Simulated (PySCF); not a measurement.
## Excited-state calculation of CH₃N

CH₃N, SMILES C=N, computed with TDA (SPZ81)/6-311+G*, RKS, IEF-PCM solvent dimethylsulfoxide (PySCF 2.14.0).

The geometry comes from this level: PBE0-D4/def2-TZVP.

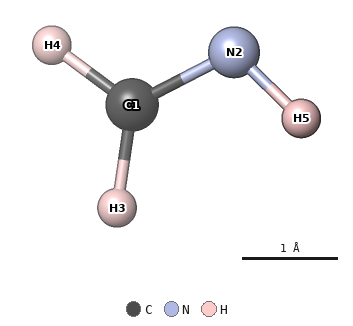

Fig. 1: The input geometry (ball-and-stick view, seen at a tilt; atoms are numbered from 1 in the order of the input). Bond lengths as drawn: C–H 1.09 to 1.10 Å, C–N 1.26 Å and H–N 1.02 Å.

### The input (calc.py)
```python
from pyscf import gto, dft, tdscf, solvent

mol = gto.M(
    atom='''
C     -0.037200    -0.386500     0.038000
N      0.623200     0.654300    -0.225900
H     -1.090200    -0.400600     0.342700
H      0.457500    -1.356900    -0.036200
H      0.046700     1.489800    -0.118600
''',
    max_memory=1860,
    basis='6-311+g*',
    symmetry=True,
    spin=0,
    verbose=4,
)

mf = dft.RKS(mol, xc='lda,pz')
mf = mf.PCM()
mf.with_solvent.method = 'IEF-PCM'
mf.with_solvent.eps = 46.826
mf.diis_space = 16
mf.kernel()

etot = mf.e_tot
print('E(%s) = %.9f' % ('SPZ81', etot))

td = mf.TDA()
td.nstates = 8
td.kernel()
td.analyze()
roots = td.e * 27.211386
osc = td.oscillator_strength()
print('state   eV      nm      f')
for i, (w, f) in enumerate(zip(roots, osc), 1):
    print('%3d %9.4f %8.1f %9.5f' % (i, w, 1239.842 / w, f))
```

Machine: 1 thread of Arm Neoverse V1, 24 GiB of memory available, shared host.

Launched with:
```bash
OMP_NUM_THREADS=1 python calc.py
```

### The program's output
```
PySCF version 2.14.0

[INPUT] num. atoms = 5
[INPUT] num. electrons = 16
[INPUT] charge = 0
[INPUT] spin (= nelec alpha-beta = 2S) = 0
[INPUT] symmetry True subgroup None
[INPUT] Mole.unit = angstrom
[INPUT] Symbol           X                Y                Z      unit          X                Y                Z       unit  Magmom
[INPUT]  1 C     -0.037200000000  -0.386500000000   0.038000000000 AA   -0.070297811834  -0.730379147144   0.071809592733 Bohr   0.0
[INPUT]  2 N      0.623200000000   0.654300000000  -0.225900000000 AA    1.177677320829   1.236447803303  -0.426889131539 Bohr   0.0
[INPUT]  3 H     -1.090200000000  -0.400600000000   0.342700000000 AA   -2.060179421001  -0.757024285501   0.647609142888 Bohr   0.0
[INPUT]  4 H      0.457500000000  -1.356900000000  -0.036200000000 AA    0.864549701989  -2.564169378422  -0.068408085709 Bohr   0.0
[INPUT]  5 H      0.046700000000   1.489800000000  -0.118600000000 AA    0.088250210017   2.815313980377  -0.224121518373 Bohr   0.0

nuclear repulsion = 33.0519172009663
point group symmetry = C1
symmetry origin: [0. 0. 0.]
symmetry axis x: [1. 0. 0.]
symmetry axis y: [0. 1. 0.]
symmetry axis z: [0. 0. 1.]
num. orbitals of irrep A = 53
number of shells = 29
number of NR pGTOs = 85
number of NR cGTOs = 53
basis = 6-311+g*
ecp = {}

******** <class 'pyscf.solvent._attach_solvent.PCMRKS'> ********
method = PCMRKS
initial guess = minao
damping factor = 0
level_shift factor = 0
DIIS = <class 'pyscf.scf.diis.CDIIS'>
diis_start_cycle = 1
diis_space = 16
diis_damp = 0
SCF conv_tol = 1e-09
SCF conv_tol_grad = None
SCF max_cycles = 50
direct_scf = True
direct_scf_tol = 1e-13
XC library pyscf.dft.libxc version 7.0.0
    S. Lehtola, C. Steigemann, M. J.T. Oliveira, and M. A.L. Marques.,  SoftwareX 7, 1–5 (2018)
XC functionals = lda,pz
    P. A. M. Dirac.,  Math. Proc. Cambridge Philos. Soc. 26, 376 (1930)
    F. Bloch.,  Z. Phys. 57, 545 (1929)
    J. P. Perdew and A. Zunger.,  Phys. Rev. B 23, 5048 (1981)
radial grids:
    Treutler-Ahlrichs [JCP 102, 346 (1995); DOI:10.1063/1.469408] (M4) radial grids

becke partition: Becke, JCP 88, 2547 (1988); DOI:10.1063/1.454033
pruning grids: <function nwchem_prune>
grids dens level: 3
symmetrized grids: True
atomic radii adjust function: <function treutler_atomic_radii_adjust>
small_rho_cutoff = 0
******** <class 'pyscf.solvent.pcm.PCM'> (In testing) ********

WARN: PCM is an experimental feature. It is still in testing.
Features and APIs may be changed in the future.

lebedev_order = 29 (302 grids per sphere)
eps = 46.826
frozen = False
Set gradient conv threshold to 3.16228e-05
Initial guess from minao.
tot grids = 57448
PCM E_diel = -0.000164148358702431
Solvent Energy = -0.000164148358702431
init E= -93.8652901509397
  HOMO = -0.296852204000288  LUMO = -0.10610185486194  gap/eV = 5.19058
PCM E_diel = -0.0149018182772878
Solvent Energy = -0.0149018182772878
cycle= 1 E= -93.7942812162432  delta_E= 0.071  |g|= 0.345  |ddm|= 1.59
  HOMO = -0.156749391064906  LUMO = -0.0120148581141442  gap/eV = 3.93843
PCM E_diel = -0.00519097797341709
Solvent Energy = -0.00519097797341709
cycle= 2 E= -93.7130317899712  delta_E= 0.0812  |g|= 0.686  |ddm|= 0.821
  HOMO = -0.23281146607188  LUMO = -0.0606470372249319  gap/eV = 4.68483
PCM E_diel = -0.0120102827465077
Solvent Energy = -0.0120102827465077
cycle= 3 E= -93.8186309990231  delta_E= -0.106  |g|= 0.137  |ddm|= 0.534
  HOMO = -0.23610696686611  LUMO = -0.0706253442458689  gap/eV = 4.50298
PCM E_diel = -0.0103554077488854
Solvent Energy = -0.0103554077488854
cycle= 4 E= -93.8229438675293  delta_E= -0.00431  |g|= 0.0331  |ddm|= 0.0961
  HOMO = -0.235932720893118  LUMO = -0.0682905854272065  gap/eV = 4.56177
PCM E_diel = -0.0106242063024338
Solvent Energy = -0.0106242063024338
cycle= 5 E= -93.8232017174233  delta_E= -0.000258  |g|= 0.00253  |ddm|= 0.0207
  HOMO = -0.235882447698387  LUMO = -0.068396498980448  gap/eV = 4.55752
PCM E_diel = -0.0106180272063054
Solvent Energy = -0.0106180272063054
cycle= 6 E= -93.8232030960903  delta_E= -1.38e-06  |g|= 0.000182  |ddm|= 0.00234
  HOMO = -0.235876168552082  LUMO = -0.0683943244144203  gap/eV = 4.55741
PCM E_diel = -0.0106196290036112
Solvent Energy = -0.0106196290036112
cycle= 7 E= -93.8232030858673  delta_E= 1.02e-08  |g|= 3.9e-05  |ddm|= 0.000243
  HOMO = -0.235881307344833  LUMO = -0.0683987972463242  gap/eV = 4.55743
PCM E_diel = -0.0106192680222578
Solvent Energy = -0.0106192680222578
cycle= 8 E= -93.8232030862425  delta_E= -3.75e-10  |g|= 5.37e-06  |ddm|= 4.09e-05
  HOMO = -0.235883047343258  LUMO = -0.0683994924948834  gap/eV = 4.55746
```

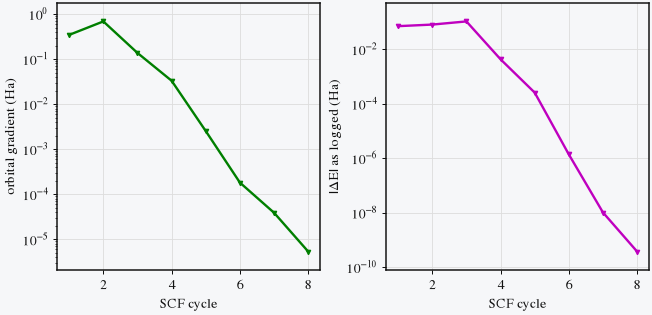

Fig. 2: Convergence of the self-consistent field: orbital gradient and size of the energy change against the SCF cycle. The residual falls almost steadily, with no more than small rises.

```
PCM E_diel = -0.0106195362771426
Solvent Energy = -0.0106195362771426
Extra cycle  E= -93.8232030862141  delta_E= 2.84e-11  |g|= 1.27e-05  |ddm|= 1.23e-05
converged SCF energy = -93.8232030862141
E(SPZ81) = -93.823203086

******** <class 'pyscf.solvent._attach_solvent.PCMTDA'> for <class 'pyscf.solvent._attach_solvent.PCMRKS'> ********
nstates = 8 singlet
deg_eia_thresh = 1.000e-03
wfnsym = None
conv_tol = 1e-05
eigh lindep = 1e-12
eigh level_shift = 0
eigh max_cycle = 100

Solvent model for TDDFT:
******** <class 'pyscf.solvent.pcm.PCM'> (In testing) ********

WARN: PCM is an experimental feature. It is still in testing.
Features and APIs may be changed in the future.

lebedev_order = 29 (302 grids per sphere)
eps = 1.78
frozen = False
TDDFT non-equilibrium solvation with eps=1.78
Excitation energies (eV)
[5.03418721 6.60103126 7.31981514 7.51538113 8.0701766  8.7450599
 8.98421577 9.14462392]

** Singlet excitation energies and oscillator strengths **
       8 -> 9        -0.70507
       8 -> 10       -0.70501
       8 -> 11        0.70373
       8 -> 12       -0.70119
       8 -> 13        0.70670
       6 -> 9         0.12498
       7 -> 10        0.69536
       6 -> 9         0.68383
       7 -> 10       -0.12015
       7 -> 11        0.11595
       7 -> 9        -0.55186
       7 -> 13       -0.19303
       7 -> 17        0.13130
       8 -> 14        0.15194
       8 -> 15       -0.24338
       8 -> 16        0.15331
       8 -> 18       -0.10781

** Transition electric dipole moments (AU) **
state          X           Y           Z        Dip. S.      Osc.
  1         0.0631      0.0154      0.2189      0.0521      0.0064
  2        -0.1296      0.0408      0.0345      0.0197      0.0032
  3         0.4131     -0.2317     -0.1028      0.2349      0.0421
  4        -0.6491     -0.5029      0.2227      0.7238      0.1333
  5         0.0688      0.0168      0.2387      0.0620      0.0123
  6         0.1731      0.0423      0.6003      0.3921      0.0840
  7        -0.0158     -0.0039     -0.0548      0.0033      0.0007
  8         0.6021      0.9412     -0.2400      1.3060      0.2926

** Transition velocity dipole moments (imaginary part, AU) **
state          X           Y           Z        Dip. S.      Osc.
  1         0.0015      0.0004      0.0053      0.0000      0.0001
  2        -0.0360     -0.0037      0.0107      0.0014      0.0039
  3         0.1120     -0.0461     -0.0291      0.0155      0.0385
  4        -0.1624     -0.1112      0.0547      0.0417      0.1007
  5         0.0182      0.0044      0.0631      0.0043      0.0097
  6         0.0584      0.0143      0.2027      0.0447      0.0927
  7        -0.0107     -0.0026     -0.0369      0.0015      0.0030
  8         0.1067      0.1544     -0.0416      0.0370      0.0733

** Transition magnetic dipole moments (imaginary part, AU) **
state          X           Y           Z
  1         0.2055      1.1956     -0.1436
  2        -0.2076     -0.0508     -0.7197
  3         0.0488      0.0119      0.1691
  4        -0.0350     -0.0086     -0.1214
  5        -0.0697      0.1396      0.0103
  6        -0.2188     -0.0193      0.0645
  7        -1.2079      0.0318      0.3461
  8        -0.0645     -0.0158     -0.2235
state   eV      nm      f
  1    5.0342    246.3   0.00643
  2    6.6010    187.8   0.00318
  3    7.3198    169.4   0.04212
  4    7.5154    165.0   0.13328
  5    8.0702    153.6   0.01226
  6    8.7451    141.8   0.08401
  7    8.9842    138.0   0.00072
  8    9.1446    135.6   0.29259
```

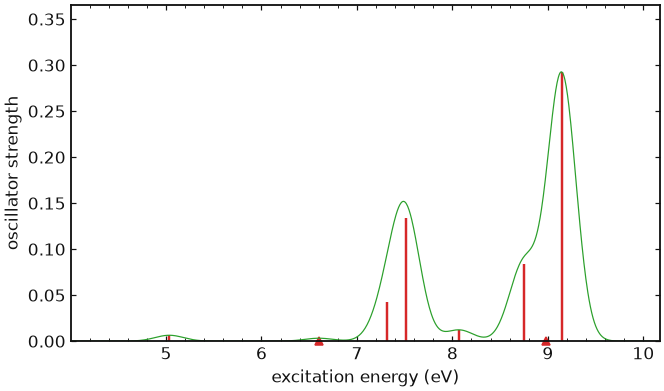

Fig. 3: Computed excitations as sticks (degenerate states added up, dark ones marked on the axis), with a Gaussian envelope of 0.35 eV full width at half maximum, scaled to the tallest. Of the 8 states the lowest lies at 5.03 eV (f = 0.006); the strongest line is at 9.14 eV, or 136 nm (f = 0.293).

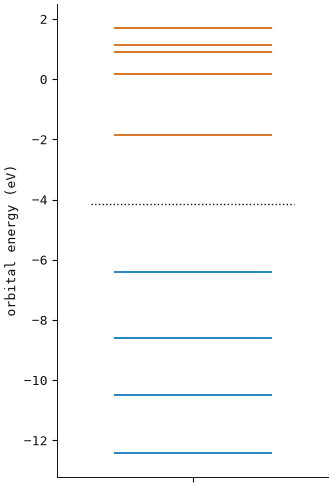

Fig. 4: Orbital energies near the frontier; the dotted line parts filled from empty levels, and levels within 0.02 eV of each other stand side by side. Highest filled −6.42 eV, lowest empty −1.86 eV, 4.56 eV apart.

### Summary

- outcome: converged
- total energy: −93.823203 hartree
- solvation energy: −0.010620 hartree
- basis functions: 53
- HOMO: −6.42 eV
- LUMO: −1.86 eV
- dipole moment: 2.85 D
- lowest excitation: 5.03 eV
- wall time: 23 s
- peak memory: 0.24 GiB

### Notes

Settings chosen away from the usual ones: tied set to false; diis_space set to 16; symmetry set to true.
